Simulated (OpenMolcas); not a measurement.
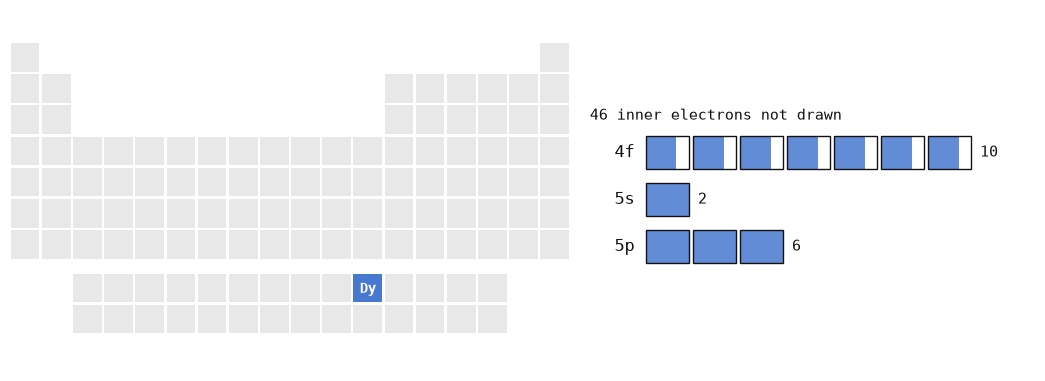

Left, the place of dysprosium in the periodic table; right, the outer shells of the leading configuration of the lowest level: a box for each of the 2l + 1 orbitals, shaded by the share of the shell that is filled, with the electron count at the right.

# Run report: Dy²⁺, multiconfigurational calculation (part 1 of 2)

- system: Dy²⁺, among 6 point charges of −1 e at 2.55 Å, trigonal antiprism (D3d), axial distortion 0.94, whose field is part of the energies.
- method: state-averaged CASSCF, active space 10 electrons in the shell 4f, basis ANO-RCC-VDZP, DKH2 scalar Hamiltonian, spin-orbit coupling by RASSI with atomic mean-field integrals (OpenMolcas)

### Input
```
&GATEWAY
Coord
1

Dy 0.0 0.0 0.0
Basis=ANO-RCC-VDZP
Group=XYZ
NoMove
AngMom=0.0 0.0 0.0
AMFI
XField
3 Angstrom 0
0.000000 1.994306 1.589102 -1.000000
1.727119 -0.997153 1.589102 -1.000000
1.727119 0.997153 -1.589102 -1.000000
&SEWARD
&RASSCF
FileOrb=start.orb
Symmetry=1
Spin=5
nActEl=10 0 0
Inactive=15 12
Ras2=0 7
CIRoot=35 35 1
SDav=35
CIMx=300
Iter=120 100
PrWF=0.3
OrbListing=Nothing
MaxOrb=0
>>> COPY $Project.JobIph JOB001
&RASSCF
FileOrb=start.orb
Symmetry=1
Spin=3
nActEl=10 0 0
Inactive=15 12
Ras2=0 7
CIRoot=162 162 1
SDav=210
CIMx=300
Iter=120 100
PrWF=0.3
OrbListing=Nothing
MaxOrb=0
CIOnly
>>> COPY $Project.JobIph JOB002
&RASSCF
FileOrb=start.orb
Symmetry=1
Spin=1
nActEl=10 0 0
Inactive=15 12
Ras2=0 7
CIRoot=162 162 1
SDav=196
CIMx=300
Iter=120 100
PrWF=0.3
OrbListing=Nothing
MaxOrb=0
CIOnly
>>> COPY $Project.JobIph JOB003
&RASSI
NrOfJobIphs=3 33 106 31
1 2 3 4 5 6 7 8 9 10 11 12 13 14 15 16 17 18 19 20 21 22 23 24 25 26 27
28 29 30 31 32 33
1 2 3 4 5 6 7 8 9 10 11 12 13 14 15 16 17 18 19 20 21 22 23 24 25 26 27
28 29 30 31 32 33 34 35 36 37 38 39 40 41 42 43 44 45 46 47 48 49 50 51
52 53 54 55 56 57 58 59 60 61 62 63 64 65 66 67 68 69 70 71 72 73 74 75
76 77 78 79 80 81 82 83 84 85 86 87 88 89 90 91 92 93 94 95 96 97 98 99
100 101 102 103 104 105 106
1 2 3 4 5 6 7 8 9 10 11 12 13 14 15 16 17 18 19 20 21 22 23 24 25 26 27
28 29 30 31
IphNames
JOB001
JOB002
JOB003
EJob
SpinOrbit
DIPRint=1.0
SOCoupling=1000.0
Subsets=2
Property=9
'ANGMOM' 1 'ANGMOM' 2 'ANGMOM' 3 'MLTPL  1' 1 'MLTPL  1' 2 'MLTPL  1' 3
'AMFI' 1 'AMFI' 2 'AMFI' 3
SOProperty=3
'ANGMOM' 1 'ANGMOM' 2 'ANGMOM' 3
```

The file start.orb holds starting orbitals from an earlier step. A driver script formed the levels outside the program, from RASSI's spin-orbit matrix and the active-space energies, averaged over the components of each term or state.

Hardware: 1 thread of Arm Neoverse V1, 24 GiB of memory available, shared host.

Run as:
```bash
OMP_NUM_THREADS=1 MOLCAS_MEM=2252 MOLCAS_PROJECT=a pymolcas a.inp > a.log  # once for each step of the input, in one work folder
```

### Log (extracts)
```
--- SEWARD ---
Basis set label: DY.ANO-RCC...7S6P4D2F1G.

      Electronic valence basis set:
      ------------------
      Associated Effective Charge  66.000000 au
      Associated Actual Charge     66.000000 au
      Nuclear Model: Point charge

      Shell  nPrim  nBasis  Cartesian Spherical Contaminant
         s      25       7        X
         p      22       6        X
         d      15       4                 X
         f      11       2                 X
         g       4       1                 X
                  Relativistic Douglas-Kroll-Hess integrals:
                    - DKH order of Hamiltonian: 2
                    - DKH order of Properties : 0
                  Atomic mean-field integrals
--- RASSCF ---
Wave function specifications:
      -----------------------------

      Number of closed shell electrons          54
      Number of electrons in active shells      10
      Max number of holes in RAS1 space          0
      Max nr of electrons in RAS3 space          0
      Number of inactive orbitals               27
      Number of active orbitals                  7
      Number of secondary orbitals              34
      Spin quantum number                      2.0
      State symmetry                             1
Orbital specifications:
      -----------------------

      Symmetry species                           1   2
                                                ag  au
      Frozen orbitals                            0   0
      Inactive orbitals                         15  12
      Active orbitals                            0   7
      RAS1 orbitals                              0   0
      RAS2 orbitals                              0   7
      RAS3 orbitals                              0   0
      Secondary orbitals                        21  13
      Deleted orbitals                           0   0
      Number of basis functions                 36  32
      Number of CSFs                            35
      Number of root(s) required                35
      Iter CI   SX   CI       RASSCF       Energy    max ROT     max BLB   max BLB  Level Ln srch  Step   QN
          iter iter root      energy       change     param      element    value   shift minimum  type update
 Nr of preliminary CI iterations:   1
      Total energies have been shifted. Add               -12000.00 au
        1   1   11    0  -148.17271041    0.00E+00   3.08E-02   19  32 2 -1.13E-01*  0.03   0.00    SX    NO
        2   1   10    0  -148.16811666    4.59E-03* -3.55E-02   14  27 2  1.35E-01*  0.00   0.00    SX    NO
        3   1   11    0  -148.15687543    1.12E-02*  4.43E-02   19  32 2 -1.67E-01*  0.08   0.00    SX    NO
        4   1   10    0  -148.14082040    1.61E-02*  5.34E-02   19  32 2  2.09E-01*  0.00   0.00    SX    NO
        5   1   11    0  -148.12060538    2.02E-02*  3.48E-02   19  32 2 -2.42E-01*  0.15   0.45    SX   YES
        6   1   10    0  -148.18595716   -6.54E-02*  6.17E-03   18  31 2  4.81E-02*  0.00   0.84    QN   YES
        7   1    9    0  -148.18851696   -2.56E-03* -5.43E-04   19  32 2 -3.92E-03*  0.00   0.93    QN   YES
        8   1    8    0  -148.18853692   -2.00E-05* -9.08E-05   12  20 1  1.27E-04*  0.00   1.00    QN   YES
        9   1    6    0  -148.18853696   -4.12E-08*  1.80E-05   14  23 2 -1.23E-05   0.00   0.95    QN   YES
       10   1    4    0  -148.18853696   -1.26E-09  -6.07E-07   13  26 1  2.92E-06   0.00   0.96    QN   YES
      Convergence after 10 iterations
       11   1    4    0  -148.18853696   -1.64E-11  -6.07E-07   11  24 1  2.14E-07   0.00   0.96    QN   YES
      Natural orbitals and occupation numbers for root  1
      sym 2:   1.363558   1.186856   1.813144   1.000000   1.813140   1.186860   1.636442
      Natural orbitals and occupation numbers for root  2
      sym 2:   1.581040   1.229613   1.768822   1.022720   1.768811   1.229624   1.399369
      Natural orbitals and occupation numbers for root  3
      sym 2:   1.900382   1.547363   1.064302   1.457317   1.065694   1.444846   1.520097
::    RASSCF root number  1 Total energy: -12148.26373891
::    RASSCF root number  2 Total energy: -12148.26372396
::    RASSCF root number  3 Total energy: -12148.26370833
::    RASSCF root number  4 Total energy: -12148.26370833
::    RASSCF root number  5 Total energy: -12148.26357743
::    RASSCF root number  6 Total energy: -12148.26357743
::    RASSCF root number  7 Total energy: -12148.26321117
::    RASSCF root number  8 Total energy: -12148.26318357
::    RASSCF root number  9 Total energy: -12148.26300588
::    RASSCF root number 10 Total energy: -12148.26300588
::    RASSCF root number 11 Total energy: -12148.26286113
::    RASSCF root number 12 Total energy: -12148.26286113
::    RASSCF root number 13 Total energy: -12148.26280216
::    RASSCF root number 14 Total energy: -12148.18899740
::    RASSCF root number 15 Total energy: -12148.18899740
::    RASSCF root number 16 Total energy: -12148.18897368
::    RASSCF root number 17 Total energy: -12148.18868861
::    RASSCF root number 18 Total energy: -12148.18868860
::    RASSCF root number 19 Total energy: -12148.18856096
::    RASSCF root number 20 Total energy: -12148.18781547
::    RASSCF root number 21 Total energy: -12148.18775566
::    RASSCF root number 22 Total energy: -12148.14659232
::    RASSCF root number 23 Total energy: -12148.14649281
::    RASSCF root number 24 Total energy: -12148.14649281
::    RASSCF root number 25 Total energy: -12148.14575397
::    RASSCF root number 26 Total energy: -12148.14575396
::    RASSCF root number 27 Total energy: -12148.14541742
::    RASSCF root number 28 Total energy: -12148.14541742
::    RASSCF root number 29 Total energy: -12148.14535160
::    RASSCF root number 30 Total energy: -12148.14490798
--- RASSCF ---
Wave function specifications:
      -----------------------------

      Number of closed shell electrons          54
      Number of electrons in active shells      10
      Max number of holes in RAS1 space          0
      Max nr of electrons in RAS3 space          0
      Number of inactive orbitals               27
      Number of active orbitals                  7
      Number of secondary orbitals              34
      Spin quantum number                      1.0
      State symmetry                             1
Orbital specifications:
      -----------------------

      Symmetry species                           1   2
                                                ag  au
      Frozen orbitals                            0   0
      Inactive orbitals                         15  12
      Active orbitals                            0   7
      RAS1 orbitals                              0   0
      RAS2 orbitals                              0   7
      RAS3 orbitals                              0   0
      Secondary orbitals                        21  13
      Deleted orbitals                           0   0
      Number of basis functions                 36  32
      Number of CSFs                           210
      Number of root(s) required               162
      Iter CI   SX   CI       RASSCF       Energy    max ROT     max BLB   max BLB  Level Ln srch  Step   QN
          iter iter root      energy       change     param      element    value   shift minimum  type update
 Nr of preliminary CI iterations:   1
        1   1    0    0-12148.08735686    0.00E+00   0.00E+00   15  28 2 -9.43E-03*  0.00   0.00    SX    NO
      Natural orbitals and occupation numbers for root  1
      sym 2:   1.413960   1.430698   1.420343   1.454836   1.420344   1.430699   1.429119
      Natural orbitals and occupation numbers for root  2
      sym 2:   1.404867   1.451823   1.454020   1.435052   1.416302   1.423270   1.414666
      Natural orbitals and occupation numbers for root  3
      sym 2:   1.416450   1.402861   1.409042   1.449292   1.437827   1.435755   1.448772
::    RASSCF root number  1 Total energy: -12148.17471732
::    RASSCF root number  2 Total energy: -12148.17471643
::    RASSCF root number  3 Total energy: -12148.17471643
::    RASSCF root number  4 Total energy: -12148.17471107
::    RASSCF root number  5 Total energy: -12148.17471107
::    RASSCF root number  6 Total energy: -12148.17470584
::    RASSCF root number  7 Total energy: -12148.17463399
::    RASSCF root number  8 Total energy: -12148.17462709
::    RASSCF root number  9 Total energy: -12148.17462709
::    RASSCF root number 10 Total energy: -12148.17461088
::    RASSCF root number 11 Total energy: -12148.17461088
::    RASSCF root number 12 Total energy: -12148.17458021
::    RASSCF root number 13 Total energy: -12148.17457570
::    RASSCF root number 14 Total energy: -12148.17450252
::    RASSCF root number 15 Total energy: -12148.17450252
::    RASSCF root number 16 Total energy: -12148.15027499
::    RASSCF root number 17 Total energy: -12148.15027499
::    RASSCF root number 18 Total energy: -12148.15024950
::    RASSCF root number 19 Total energy: -12148.15024950
::    RASSCF root number 20 Total energy: -12148.15007507
::    RASSCF root number 21 Total energy: -12148.15003764
::    RASSCF root number 22 Total energy: -12148.14972069
::    RASSCF root number 23 Total energy: -12148.14972069
::    RASSCF root number 24 Total energy: -12148.14946694
::    RASSCF root number 25 Total energy: -12148.14946694
::    RASSCF root number 26 Total energy: -12148.14936306
::    RASSCF root number 27 Total energy: -12148.14066148
::    RASSCF root number 28 Total energy: -12148.14066148
::    RASSCF root number 29 Total energy: -12148.14047562
::    RASSCF root number 30 Total energy: -12148.14045269
--- RASSCF ---
Wave function specifications:
      -----------------------------

      Number of closed shell electrons          54
      Number of electrons in active shells      10
      Max number of holes in RAS1 space          0
      Max nr of electrons in RAS3 space          0
      Number of inactive orbitals               27
      Number of active orbitals                  7
      Number of secondary orbitals              34
      Spin quantum number                      0.0
      State symmetry                             1
Orbital specifications:
      -----------------------

      Symmetry species                           1   2
                                                ag  au
      Frozen orbitals                            0   0
      Inactive orbitals                         15  12
      Active orbitals                            0   7
      RAS1 orbitals                              0   0
      RAS2 orbitals                              0   7
      RAS3 orbitals                              0   0
      Secondary orbitals                        21  13
      Deleted orbitals                           0   0
      Number of basis functions                 36  32
      Number of CSFs                           196
      Number of root(s) required               162
      Iter CI   SX   CI       RASSCF       Energy    max ROT     max BLB   max BLB  Level Ln srch  Step   QN
          iter iter root      energy       change     param      element    value   shift minimum  type update
 Nr of preliminary CI iterations:   1
        1   1    0    0-12148.01223288    0.00E+00   0.00E+00   15  28 2 -1.63E-02*  0.00   0.00    SX    NO
      Natural orbitals and occupation numbers for root  1
      sym 2:   1.561241   1.316546   1.582353   1.045234   1.582356   1.316546   1.595724
      Natural orbitals and occupation numbers for root  2
      sym 2:   1.577389   1.339483   1.260984   1.112503   1.783778   1.376783   1.549080
      Natural orbitals and occupation numbers for root  3
      sym 2:   1.111470   1.353258   1.780946   1.501608   1.269617   1.364041   1.619060
::    RASSCF root number  1 Total energy: -12148.12086920
::    RASSCF root number  2 Total energy: -12148.12083810
::    RASSCF root number  3 Total energy: -12148.12083810
::    RASSCF root number  4 Total energy: -12148.12075277
::    RASSCF root number  5 Total energy: -12148.12075277
::    RASSCF root number  6 Total energy: -12148.12065440
::    RASSCF root number  7 Total energy: -12148.12059587
::    RASSCF root number  8 Total energy: -12148.12047630
::    RASSCF root number  9 Total energy: -12148.12047630
::    RASSCF root number 10 Total energy: -12148.12031240
::    RASSCF root number 11 Total energy: -12148.12031240
::    RASSCF root number 12 Total energy: -12148.12012975
::    RASSCF root number 13 Total energy: -12148.12012900
::    RASSCF root number 14 Total energy: -12148.11995704
::    RASSCF root number 15 Total energy: -12148.11995704
::    RASSCF root number 16 Total energy: -12148.11975683
::    RASSCF root number 17 Total energy: -12148.11975683
::    RASSCF root number 18 Total energy: -12148.10447241
::    RASSCF root number 19 Total energy: -12148.10447241
::    RASSCF root number 20 Total energy: -12148.10440408
::    RASSCF root number 21 Total energy: -12148.10377218
::    RASSCF root number 22 Total energy: -12148.10377218
::    RASSCF root number 23 Total energy: -12148.09247608
::    RASSCF root number 24 Total energy: -12148.09226739
::    RASSCF root number 25 Total energy: -12148.09226739
::    RASSCF root number 26 Total energy: -12148.09224521
::    RASSCF root number 27 Total energy: -12148.09172031
::    RASSCF root number 28 Total energy: -12148.09172031
::    RASSCF root number 29 Total energy: -12148.09098055
::    RASSCF root number 30 Total energy: -12148.09098055
```

(Continued in part 2.) Outcome of the run: converged.

The OpenMolcas run behind this took 85 s on one thread of Arm Neoverse V1. The machine was shared with other jobs, which can slow a run.
